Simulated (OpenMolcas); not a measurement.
**V³⁺: multiconfigurational calculation**

System: V³⁺, among 4 point charges of −0.75 e at 1.74 Å, tetrahedron (Td), whose field is part of the energies.
Method: state-averaged CASSCF, active space 2 electrons in the shell 3d, basis ANO-RCC-VDZP, DKH2 scalar Hamiltonian, spin-orbit coupling by RASSI with atomic mean-field integrals (OpenMolcas).

**The input**
```
&GATEWAY
Coord
1

V 0.0 0.0 0.0
Basis=ANO-RCC-VDZP
Group=NoSym
NoMove
AngMom=0.0 0.0 0.0
AMFI
XField
4 Angstrom 0
1.004589 1.004589 1.004589 -0.750000
1.004589 -1.004589 -1.004589 -0.750000
-1.004589 1.004589 -1.004589 -0.750000
-1.004589 -1.004589 1.004589 -0.750000
&SEWARD
&RASSCF
FileOrb=start.orb
Symmetry=1
Spin=3
nActEl=2 0 0
Inactive=9
Ras2=5
CIRoot=10 10 1
SDav=10
CIMx=300
Iter=120 100
PrWF=0.3
OrbListing=Nothing
MaxOrb=0
>>> COPY $Project.JobIph JOB001
&RASSCF
FileOrb=start.orb
Symmetry=1
Spin=1
nActEl=2 0 0
Inactive=9
Ras2=5
CIRoot=15 15 1
SDav=15
CIMx=300
Iter=120 100
PrWF=0.3
OrbListing=Nothing
MaxOrb=0
>>> COPY $Project.JobIph JOB002
&RASSI
NrOfJobIphs=2 10 15
1 2 3 4 5 6 7 8 9 10
1 2 3 4 5 6 7 8 9 10 11 12 13 14 15
IphNames
JOB001
JOB002
EJob
SpinOrbit
DIPRint=1.0
SOCoupling=1000.0
Subsets=2
Property=9
'ANGMOM' 1 'ANGMOM' 2 'ANGMOM' 3 'MLTPL  1' 1 'MLTPL  1' 2 'MLTPL  1' 3
'AMFI' 1 'AMFI' 2 'AMFI' 3
SOProperty=3
'ANGMOM' 1 'ANGMOM' 2 'ANGMOM' 3
```

The file start.orb holds starting orbitals from an earlier step. A driver script formed the levels outside the program, from RASSI's spin-orbit matrix and the active-space energies, averaged over the components of each term or state.

Command:
```bash
OMP_NUM_THREADS=1 MOLCAS_MEM=1689 MOLCAS_PROJECT=a pymolcas a.inp > a.log  # once for each step of the input, in one work folder
```

**The program's output (extracts)**
```
--- SEWARD ---
Basis set label: V.ANO-RCC...5S4P2D1F.

      Electronic valence basis set:
      ------------------
      Associated Effective Charge  23.000000 au
      Associated Actual Charge     23.000000 au
      Nuclear Model: Point charge

      Shell  nPrim  nBasis  Cartesian Spherical Contaminant
         s      21       5        X
         p      15       4        X
         d      10       2                 X
         f       6       1                 X
                  Relativistic Douglas-Kroll-Hess integrals:
                    - DKH order of Hamiltonian: 2
                    - DKH order of Properties : 0
                  Atomic mean-field integrals
--- RASSCF ---
Wave function specifications:
      -----------------------------

      Number of closed shell electrons          18
      Number of electrons in active shells       2
      Max number of holes in RAS1 space          0
      Max nr of electrons in RAS3 space          0
      Number of inactive orbitals                9
      Number of active orbitals                  5
      Number of secondary orbitals              20
      Spin quantum number                      1.0
      State symmetry                             1
Orbital specifications:
      -----------------------

      Symmetry species                           1
                                                 a
      Frozen orbitals                            0
      Inactive orbitals                          9
      Active orbitals                            5
      RAS1 orbitals                              0
      RAS2 orbitals                              5
      RAS3 orbitals                              0
      Secondary orbitals                        20
      Deleted orbitals                           0
      Number of basis functions                 34
      Number of CSFs                            10
      Number of root(s) required                10
      Iter CI   SX   CI       RASSCF       Energy    max ROT     max BLB   max BLB  Level Ln srch  Step   QN
          iter iter root      energy       change     param      element    value   shift minimum  type update
 Nr of preliminary CI iterations:   1
        1   1    6    0  -948.92956375    0.00E+00  -2.30E-01*   7  20 1 -3.25E-01*  0.17   0.00    SX    NO
        2   1    6    0  -949.09050241   -1.61E-01* -1.90E-02    8  21 1  1.14E-01*  0.36   0.00    SX    NO
        3   1    5    0  -949.09592130   -5.42E-03* -9.53E-03    5  22 1  8.96E-03*  0.33   0.00    SX    NO
        4   1    5    0  -949.09611679   -1.95E-04*  6.20E-04    8  21 1  4.29E-03*  0.33   0.00    SX    NO
        5   1    5    0  -949.09612527   -8.48E-06*  3.45E-04    4  21 1  3.62E-04*  0.33   0.93    QN   YES
        6   1    4    0  -949.09612571   -4.39E-07*  5.72E-05    9  10 1  1.34E-04*  0.33   1.21    QN   YES
        7   1    4    0  -949.09612574   -2.57E-08* -1.07E-05    9  10 1  2.96E-05   0.33   1.13    QN   YES
        8   1    3    0  -949.09612574   -1.37E-09   4.77E-06    9  10 1  4.13E-06   0.33   1.23    QN   YES
      Convergence after  8 iterations
        9   1    3    0  -949.09612574   -7.97E-11   4.77E-06    7  17 1  3.38E-07   0.33   1.23    QN   YES
      Natural orbitals and occupation numbers for root  1
      sym 1:   0.000000  -0.000000   1.000000  -0.000000   1.000000
      Natural orbitals and occupation numbers for root  2
      sym 1:   0.331359   0.668641   0.668641   0.000000   0.331359
      Natural orbitals and occupation numbers for root  3
      sym 1:   0.735223   0.264777   0.735223  -0.000000   0.264777
::    RASSCF root number  1 Total energy:   -949.12765451
::    RASSCF root number  2 Total energy:   -949.11995874
::    RASSCF root number  3 Total energy:   -949.11995874
::    RASSCF root number  4 Total energy:   -949.11995874
::    RASSCF root number  5 Total energy:   -949.11391373
::    RASSCF root number  6 Total energy:   -949.11391373
::    RASSCF root number  7 Total energy:   -949.11391373
::    RASSCF root number  8 Total energy:   -949.04399516
::    RASSCF root number  9 Total energy:   -949.04399516
::    RASSCF root number 10 Total energy:   -949.04399516
--- RASSCF ---
Wave function specifications:
      -----------------------------

      Number of closed shell electrons          18
      Number of electrons in active shells       2
      Max number of holes in RAS1 space          0
      Max nr of electrons in RAS3 space          0
      Number of inactive orbitals                9
      Number of active orbitals                  5
      Number of secondary orbitals              20
      Spin quantum number                      0.0
      State symmetry                             1
Orbital specifications:
      -----------------------

      Symmetry species                           1
                                                 a
      Frozen orbitals                            0
      Inactive orbitals                          9
      Active orbitals                            5
      RAS1 orbitals                              0
      RAS2 orbitals                              5
      RAS3 orbitals                              0
      Secondary orbitals                        20
      Deleted orbitals                           0
      Number of basis functions                 34
      Number of CSFs                            15
      Number of root(s) required                15
      Iter CI   SX   CI       RASSCF       Energy    max ROT     max BLB   max BLB  Level Ln srch  Step   QN
          iter iter root      energy       change     param      element    value   shift minimum  type update
 Nr of preliminary CI iterations:   1
        1   1    5    0  -949.02391306    0.00E+00   1.49E-02   12  25 1 -6.19E-03*  0.33   0.00    SX    NO
        2   1    5    0  -949.02453833   -6.25E-04*  8.98E-04    7  20 1 -7.42E-03*  0.32   0.00    SX    NO
        3   1    5    0  -949.02456515   -2.68E-05* -6.29E-04    4  21 1 -5.23E-04*  0.32   0.00    SX    NO
        4   1    4    0  -949.02456640   -1.25E-06*  3.80E-05    7  20 1 -3.15E-04*  0.32   0.00    SX    NO
        5   1    4    0  -949.02456646   -6.13E-08* -3.25E-05    4  21 1 -2.27E-05   0.32   1.11    QN   YES
        6   1    3    0  -949.02456646   -3.37E-09  -8.35E-07    8  13 1 -3.34E-06   0.32   0.99    QN   YES
      Convergence after  6 iterations
        7   1    3    0  -949.02456646   -1.83E-11  -8.35E-07    8  13 1 -1.29E-06   0.32   0.99    QN   YES
      Natural orbitals and occupation numbers for root  1
      sym 1:   0.007874   0.273983   0.764590   0.188964   0.764590
      Natural orbitals and occupation numbers for root  2
      sym 1:   0.039897   0.124917   0.764590   0.306007   0.764590
      Natural orbitals and occupation numbers for root  3
      sym 1:   0.581140   0.326715   0.656682   0.015498   0.419965
::    RASSCF root number  1 Total energy:   -949.06114013
::    RASSCF root number  2 Total energy:   -949.06114013
::    RASSCF root number  3 Total energy:   -949.05514493
::    RASSCF root number  4 Total energy:   -949.05514493
::    RASSCF root number  5 Total energy:   -949.05514493
::    RASSCF root number  6 Total energy:   -949.02633481
::    RASSCF root number  7 Total energy:   -949.02422611
::    RASSCF root number  8 Total energy:   -949.02422611
::    RASSCF root number  9 Total energy:   -949.02422611
::    RASSCF root number 10 Total energy:   -949.02135918
::    RASSCF root number 11 Total energy:   -949.02135918
::    RASSCF root number 12 Total energy:   -949.01892686
::    RASSCF root number 13 Total energy:   -949.01892686
::    RASSCF root number 14 Total energy:   -949.01892686
::    RASSCF root number 15 Total energy:   -948.88226982
--- RASSI ---
SPIN-FREE ENERGIES:
  (Shifted by EMIN (a.u.) =       -949.1276545125)

 SF State       Relative EMIN(au)   Rel lowest level(eV)    D:o, cm**(-1)      L_eff

     1             0.0000000000        0.0000000000              0.0000         3.0
     2             0.0076957729        0.2094126487           1689.0269         3.0
     3             0.0076957729        0.2094126487           1689.0269         3.0
     4             0.0076957729        0.2094126487           1689.0269         3.0
     5             0.0137407859        0.3739058312           3015.7539         3.0
     6             0.0137407859        0.3739058312           3015.7539         3.0
     7             0.0137407859        0.3739058312           3015.7539         3.0
    11             0.0665143837        1.8099485849          14598.2198         2.1
    12             0.0665143837        1.8099485849          14598.2198         2.1
    13             0.0725095808        1.9730862105          15914.0135         2.0
    14             0.0725095808        1.9730862105          15914.0135         2.0
    15             0.0725095808        1.9730862105          15914.0135         2.0
    10             0.0836593536        2.2764869849          18361.1058         1.0
     8             0.0836593536        2.2764869849          18361.1058         1.0
     9             0.0836593536        2.2764869849          18361.1058         1.0
    16             0.1013196996        2.7570494808          22237.1037         4.0
    17             0.1034283975        2.8144300739          22699.9094         4.0
    18             0.1034283975        2.8144300739          22699.9094         4.0
    19             0.1034283975        2.8144300739          22699.9094         4.0
    20             0.1062953357        2.8924434369          23329.1296         3.9
    21             0.1062953357        2.8924434369          23329.1296         3.9
    22             0.1087276502        2.9586300854          23862.9609         4.0
    23             0.1087276502        2.9586300854          23862.9609         4.0
    24             0.1087276502        2.9586300854          23862.9609         4.0
    25             0.2453846956        6.6772577297          53855.7156         0.1
     Dipole printing threshold changed to   1.00000000E+00

++ Dipole transition strengths (spin-free states):
   -----------------------------------------------
     for osc. strength at least  1.00000000E+00

  ( Max oscillator strength is only    5.6921236413161802E-006 )
--
Eigenvalues of complex Hamiltonian:
   -----------------------------------
  (Shifted by EMIN (a.u.) =       -949.1276545125)

 SO State       Relative EMIN(au)   Rel lowest level(eV)    D:o, cm**(-1)     J-value

     1            -0.0002657928        0.0000000000              0.0000         2.4
     2            -0.0002657928        0.0000000000              0.0000         2.4
     3            -0.0002657928        0.0000000000              0.0000         2.4
     4             0.0072064533        0.2033301757           1639.9685         2.4
     5             0.0074252926        0.2092850971           1687.9981         2.3
     6             0.0074252926        0.2092850971           1687.9981         2.2
     7             0.0075219703        0.2119158306           1709.2164         2.5
     8             0.0075219703        0.2119158306           1709.2164         2.6
     9             0.0075219703        0.2119158306           1709.2164         2.5
    10             0.0078033738        0.2195732104           1770.9774         2.6
    11             0.0078033738        0.2195732104           1770.9774         2.6
    12             0.0078033738        0.2195732104           1770.9774         2.5
    13             0.0131623828        0.3653992747           2947.1439         2.4
    14             0.0131623828        0.3653992747           2947.1439         2.4
    15             0.0131623828        0.3653992747           2947.1439         2.4
    16             0.0134725125        0.3738383319           3015.2095         2.7
    17             0.0134725125        0.3738383319           3015.2095         2.7
    18             0.0145993803        0.4045019690           3262.5284         3.2
    19             0.0145993803        0.4045019690           3262.5284         3.4
    20             0.0145993803        0.4045019690           3262.5284         2.2
    21             0.0151935493        0.4206701292           3392.9334         3.2
    22             0.0664554619        1.8155778323          14643.6228         1.3
    23             0.0664554619        1.8155778323          14643.6228         1.9
    24             0.0723681553        1.9764704161          15941.3090         1.7
    25             0.0723681553        1.9764704161          15941.3090         1.8
    26             0.0723681553        1.9764704161          15941.3090         1.2
    27             0.0826499834        2.2562532120          18197.9094         0.0
    28             0.0831720637        2.2704597416          18312.4928         0.9
    29             0.0831720637        2.2704597416          18312.4928         0.8
    30             0.0831720637        2.2704597416          18312.4928         0.7
    31             0.0842432923        2.2996093557          18547.6003         2.0
    32             0.0842432923        2.2996093557          18547.6003         1.1
    33             0.0843191035        2.3016722838          18564.2389         1.5
    34             0.0843191035        2.3016722838          18564.2389         1.7
    35             0.0843191035        2.3016722838          18564.2389         1.4
    36             0.1013311496        2.7645936429          22297.9515         3.2
    37             0.1034388117        2.8219460489          22760.5298         3.3
    38             0.1034388117        2.8219460489          22760.5298         3.7
    39             0.1034388117        2.8219460489          22760.5298         2.4
    40             0.1063090726        2.9000498278          23390.4793         3.1
    41             0.1063090726        2.9000498278          23390.4793         3.1
Weights of the five most important spin-orbit-free states for each spin-orbit state.

 SO State  Total energy (au)           Spin-free states, spin, and weights
 -------------------------------------------------------------------------------------------------------
    1        -0.000266       1 1.0  0.9674    4 1.0  0.0153    3 1.0  0.0103    2 1.0  0.0065   13 0.0  0.0001
    2        -0.000266       1 1.0  0.9674    2 1.0  0.0130    3 1.0  0.0117    4 1.0  0.0075   15 0.0  0.0001
    3        -0.000266       1 1.0  0.9674    2 1.0  0.0127    3 1.0  0.0102    4 1.0  0.0093   14 0.0  0.0002
    4         0.007206       2 1.0  0.3333    4 1.0  0.3333    3 1.0  0.3333    7 1.0  0.0000    6 1.0  0.0000
    5         0.007425       4 1.0  0.5331    2 1.0  0.2220    3 1.0  0.1628    6 1.0  0.0360    5 1.0  0.0346
    6         0.007425       3 1.0  0.4492    2 1.0  0.3899    4 1.0  0.0789    7 1.0  0.0434    5 1.0  0.0197
    7         0.007522       4 1.0  0.4455    2 1.0  0.2954    3 1.0  0.1981    1 1.0  0.0322    7 1.0  0.0134
    8         0.007522       4 1.0  0.4663    3 1.0  0.2947    2 1.0  0.1781    1 1.0  0.0322    7 1.0  0.0131
    9         0.007522       2 1.0  0.4656    3 1.0  0.4462    1 1.0  0.0322    4 1.0  0.0272    5 1.0  0.0161
   10         0.007803       3 1.0  0.4407    4 1.0  0.3642    2 1.0  0.1755    7 1.0  0.0082    6 1.0  0.0080
   11         0.007803       2 1.0  0.4707    4 1.0  0.4261    3 1.0  0.0835    7 1.0  0.0096    5 1.0  0.0078
   12         0.007803       3 1.0  0.4561    2 1.0  0.3342    4 1.0  0.1901    6 1.0  0.0094    5 1.0  0.0083
```

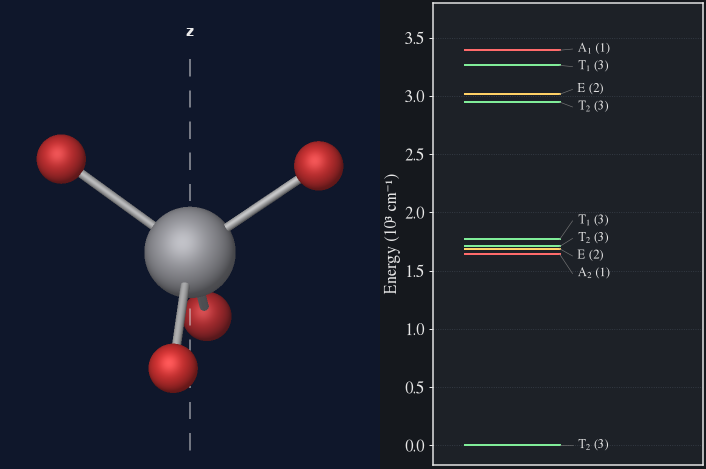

*V³⁺ (3d²) among 4 point charges of −0.75 e at 1.74 Å, arranged as: tetrahedron (Td), with its levels. Labels give the representation in O, Td, D4 or D3 as the site allows (double group for half-integer spin) where it could be assigned and, in brackets, the degeneracy; spin-free states, where drawn, share the zero of the spin-orbit levels.*

The ground level is T₂, 3-fold degenerate, 100 % from states of spin multiplicity 3. The next level lies at 1,640 cm⁻¹ (A₂).

**Key numbers**

- outcome: converged
- energy of the lowest spin-free term: −949.12765 hartree
- energy of the lowest spin-orbit level: −949.12792 hartree
- largest spread among components of a term: 0.0 cm⁻¹
- hardware: 1 thread of Arm Neoverse V1, 24 GiB of memory available, shared host
- wall time: 5.3 s

**Remarks**

Without dynamic correlation the splittings between terms come out too large, often by 20 to 50 %. To bear in mind: point charges lack covalency, field too small at true ligand charges.
